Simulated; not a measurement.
**Polymorphs of MgCl2 told apart by optics**

Method, alike for all: unnamed code, LDA, independent particles, without spin-orbit coupling, line width 0.15 eV (Gaussian).

Structure 1:

```xyz
3
Lattice="3.8987 0.0000 0.0000 0.0000 3.8987 0.0000 0.0000 0.0000 17.7000" Properties=species:S:1:pos:R:3 pbc="T T T"
Cl    1.9494    0.0000    7.5020
Cl    0.0000    1.9494   10.1980
Mg    0.0000    0.0000    8.8500
```

Structure 2:

```xyz
3
Lattice="3.6720 0.0868 0.0000 1.7584 3.2248 0.0000 0.0000 0.0000 17.7500" Properties=species:S:1:pos:R:3 pbc="T T T"
Cl    0.0718    0.0438   10.2480
Cl    1.8818    1.1476    7.5020
Mg    3.6920    2.2515    8.8750
```

Spectrum A:

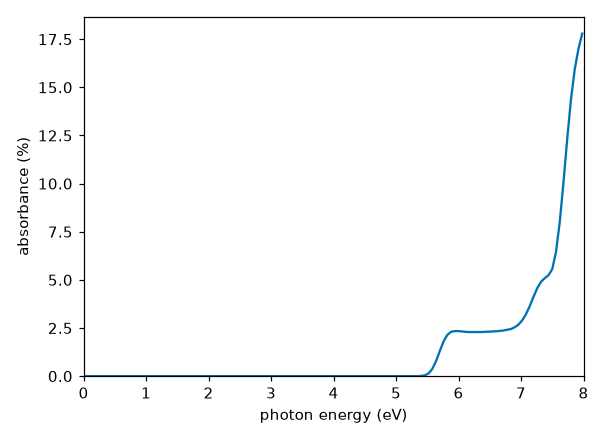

Spectrum B:

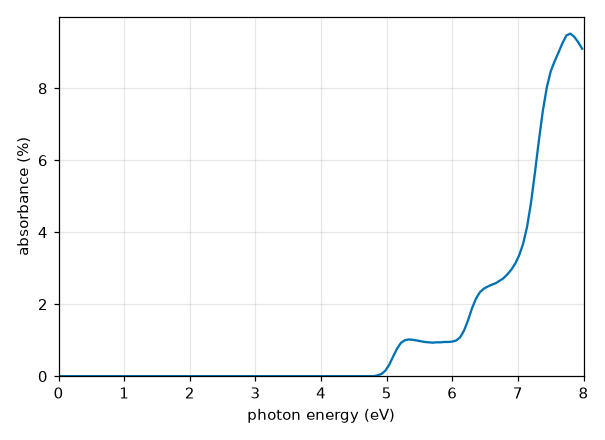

Match each spectrum to its structure.

B is structure 1 (P-4m2, 89.7 Å³ an atom): least direct gap 5.10 eV, static polarisability 0.82 Å, strongest peak along the first axis at 9.00 eV. A is structure 2 (P-3m1, 69.2 Å³ an atom): least direct gap 5.69 eV, static polarisability 1.11 Å, strongest peak along the first axis at 11.03 eV.

Note: cells built here by substitution need not match a known phase.

Measured cost of this study's runs, whether or not they are used above (MgCl2, 3 atoms, cutoff 420 eV), on shared hosts:

| run | level | k-mesh | dense mesh | hardware | wall time |
| --- | --- | --- | --- | --- | --- |
| cell relaxation | PBE | 7×7×1 | – | 4 threads of Intel Xeon 6975P-C (Granite Rapids) | 6.9 s |
| SCF and bands | PBE | 7×7×1 | – | 4 threads of Intel Xeon 6975P-C (Granite Rapids) | 2.9 s |
| SCF and optical response | LDA | 7×7×1 | 12×12×1 | 4 threads of Intel Xeon 6975P-C (Granite Rapids) | 9.4 s |
| cell relaxation | PBE | 8×8×1 | – | 4 threads of AMD EPYC 9R45 (Zen 5) | 3.1 s |
| SCF and bands | PBE | 8×8×1 | – | 4 threads of AMD EPYC 9R45 (Zen 5) | 0.87 s |
| SCF and optical response | LDA | 8×8×1 | 16×16×1 | 4 threads of AMD EPYC 9R45 (Zen 5) | 8.1 s |

[Logs are printed without paths, hosts, clocks, repeated set-up lines and the standing remarks that a program may print on its own settings, such as how far it seeks lower states.]
